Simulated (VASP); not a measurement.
# ZrS2 with r2SCAN: from relaxation to properties, part 2 of 2

How well does r2SCAN reproduce what experiment finds for ZrS2? The cell is relaxed first, and properties follow on it. The start is a computed cell from the Materials Project.

VASP 6.6.1; r2SCAN; plane waves and PAW (Zr_sv, S).

So far, gap on the k-mesh (eV): step 2 (relaxing cell and atoms (r2SCAN)) 1.45; step 5 (total and projected DOS (r2SCAN)) 1.39; step 7 (volume scan with r2SCAN) 1.41; step 8 (volume scan with r2SCAN (run 2)) 1.43.

## (12) Volume scan with r2SCAN (run 6)

INCAR

```
SYSTEM = ZrS2
PREC = Accurate
ENCUT = 400
EDIFF = 1E-06
NELM = 100
ISMEAR = 0
SIGMA = 0.05
LREAL = .FALSE.
ALGO = Normal
METAGGA = R2SCAN
LASPH = .TRUE.
NBANDS = 18
LORBIT = 11
LWAVE = .FALSE.
LCHARG = .FALSE.
KPAR = 2
ISIF = 2
```

POSCAR

```
ZrS2
1.0
    3.7416927348      0.0000000000      0.0000000000
   -1.8708463674      3.2404009615      0.0000000000
    0.0000000000      0.0000000000      6.1402668584
Zr S
1 2
Direct
    0.0000000000      0.0000000000      0.0000000000
    0.6666666700      0.3333333300      0.7632653342
    0.3333333300      0.6666666700      0.2367346658
```

KPOINTS

```
Automatic mesh
0
Gamma
6 6 3
0 0 0
```

The projector-augmented-wave data sets are Zr_sv and S (PBE family, release 64).

Command:

```sh
mpirun -np 2 vasp_std
```

Wall time 40 s (2 MPI ranks of AMD EPYC 7R43, shared host); peak memory 0.26 GiB.

The pressure falls from -1.80 to -3.41 GPa.

The run ends at a pressure of -3.41 GPa, with forces up to 0.44 eV/Å.

## (13) Volume scan with r2SCAN (run 7)

A prediction first. A parabola through the 6 pressures of evenly scaled cells so far, P = -0.02 -94.0 t +194 t² GPa with t = ln(V/V₁) and V₁ the volume at scale 1, gives -4.84 GPa at t = +0.0583.

INCAR is that of step 12.

POSCAR

```
ZrS2
1.0
    3.7655258152      0.0000000000      0.0000000000
   -1.8827629076      3.2610410146      0.0000000000
    0.0000000000      0.0000000000      6.1793778928
Zr S
1 2
Direct
    0.0000000000      0.0000000000      0.0000000000
    0.6666666700      0.3333333300      0.7632653342
    0.3333333300      0.6666666700      0.2367346658
```

KPOINTS is that of step 12.

Command:

```sh
mpirun -np 2 vasp_std
```

Wall time 51 s (2 MPI ranks); peak memory 0.29 GiB.

The pressure falls from -3.41 to -4.87 GPa. The parabola predicted -4.84 GPa, +0.03 GPa off.

## (14) Comparing the runs

Times are for 2 MPI ranks of AMD EPYC 7R43, shared host. The runs compared:

```csv
no.,volume scale,energy above the lowest point (meV/atom),pressure (GPa),gap on the k-mesh (eV),time,memory (GiB)
1,0.94,28.51,6.540,1.415,39 s,0.25
2,0.96,12.38,4.132,1.428,44 s,0.25
3,0.98,3.1,1.953,1.438,43 s,0.25
4,1,0,-0.01907,1.447,41 s,0.25
5,1.02,2.5,-1.801,1.454,39 s,0.25
6,1.04,10.05,-3.413,1.460,40 s,0.26
7,1.06,22.18,-4.869,1.461,51 s,0.29
```

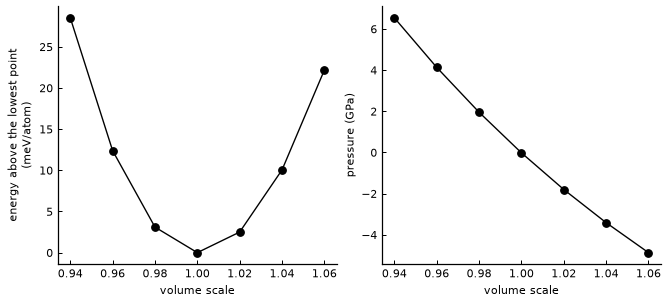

The series as plots.

## (15) Fit for r2SCAN

This step: Birch-Murnaghan fit, r2SCAN; plane waves and PAW (VASP 6.6.1).

This step runs nothing: it gathers the runs above.

Numbers from this step:

| Item | Value |
| --- | --- |
| pressure derivative of the bulk modulus | 4.040 |
| r.m.s. error of the fit | 2.70e-6 eV/atom |
| minimum inside the sampled range | yes |
| bulk modulus | 93.49 GPa |
| equilibrium volume of the fit | 23.88 Å³/atom |

Energy above the fitted minimum against volume:

```csv
volume (Å³/atom),energy above the fitted minimum (eV/atom)
22.43,0.0285
22.91,0.0124
23.38,0.00310
23.86,-7.5e-7
24.34,0.00250
24.82,0.0101
25.29,0.0222
```

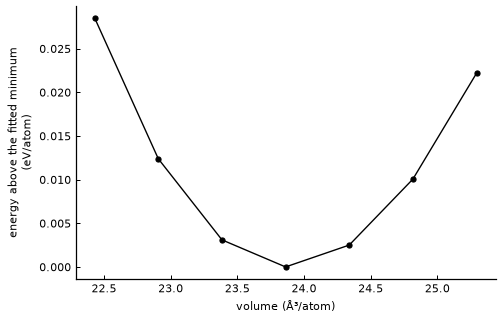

Energy above the fitted minimum against volume.

The fitted volume lies +0.07 % from the relaxed one. The atoms bear forces along the scan, since they were held; freeing them would lower the modulus.

## (16) Outcome

```
relaxed volume                                             : 23.86 Å³/atom
relaxed conventional cell a, b, c                          : 3.693, 3.693, 6.061 Å; angles 90.0, 90.0, 120.0°
space group after relaxing, within 0.02 Å                  : P-3m1 (No. 164)
band gap                                                   : 1.35 eV, indirect (least direct gap of that run 1.97 eV)
gap among the points of the DOS mesh alone, an upper bound : 1.39 eV
highest zone-centre mode                                   : 327 cm⁻¹
bulk modulus from the fit                                  : 93.5 GPa
volume from the fit                                        : 23.9 Å³/atom
```

**Reading.** With r2SCAN, ZrS2 relaxes to 23.86 Å³/atom in space group P-3m1 (held by the symmetry of the run), has an indirect gap of 1.35 eV and has a bulk modulus of 93.5 GPa at fixed shape and positions, an upper bound. Bands along the symmetry lines (r2SCAN): The path shows an indirect gap of 1.35 eV (valence top between K and Γ, conduction bottom at L). The least direct gap is 1.97 eV. Zone-centre phonons (r2SCAN): The highest mode in this list at Γ, 326.8 cm⁻¹, has its largest share on S (59 % of the kinetic energy). Semilocal functionals usually underestimate gaps. Spin-orbit coupling is left out; it would split some degenerate bands. Modes at Γ alone can't show that the crystal is stable at other wave vectors, and the LO-TO splitting is not included. The bonds form layers, and without a dispersion term the spacing between them, and what depends on it, is unreliable. No search among competing phases was made, and a listed structure need not be the one stable at ambient conditions. All values are for a static lattice at zero temperature.

Computed beside measured:

| quantity | measured | r2SCAN |
| --- | --- | --- |
| lattice constant a (Å) | 3.663 | 3.693 (+0.8 %) |
| lattice constant c (Å) | 5.821 | 6.061 (+4.1 %) |
| band gap (least gap) (eV) | 1.68 | 1.35 (-0.33 eV) |
| Raman mode, Eg in-plane (cm⁻¹) | 248.8 | 254 (+2.0 %) |
| Raman mode, A1g out-of-plane (cm⁻¹) | 332.7 | 317 (-4.8 %) |

Measured values from arxiv:2212.01429 (2022), arxiv:2210.12074 (2022) and pmc:11193816 (2024).

**Verdict.** The lattice constant a is off by +0.8 %: fair agreement. The lattice constant c is off by +4.1 %: a clear miss. The band gap is off by -0.33 eV: fair agreement. Local and semilocal functionals usually give gaps below the measured ones. Zero-point and thermal motion shift the measured gap. The Raman mode is off by +2.0 %: good agreement. The Raman mode is off by -4.8 %: fair agreement. The grades are ours: good and fair within 0.7 and 1.5 % for the lattice constant a, 0.8 and 2 % for the lattice constant c and 3 and 7 % for the Raman mode. Zero-point motion and thermal expansion are not in the computed lattice constants and Raman mode. As a rule both would widen the computed cell, so the excess over experiment is if anything larger than shown.

[Lines on the potential files, build, host, timing and source positions are cut from VASP's logs without a mark.]

[Logs are printed without paths, hosts, clocks, repeated set-up lines and the standing remarks that a program may print on its own settings, such as how far it seeks lower states.]

[Hosts, paths, dates, database ids (printed as entryN), source tags and the programs' standing remarks are cut or masked in the printed files.]

[A measured line is paired with the nearest computed mode of its activity, which favours agreement.]

[In band tables of VASP the shares of atoms and orbitals are scaled to a sum of 1 inside the atoms' spheres.]
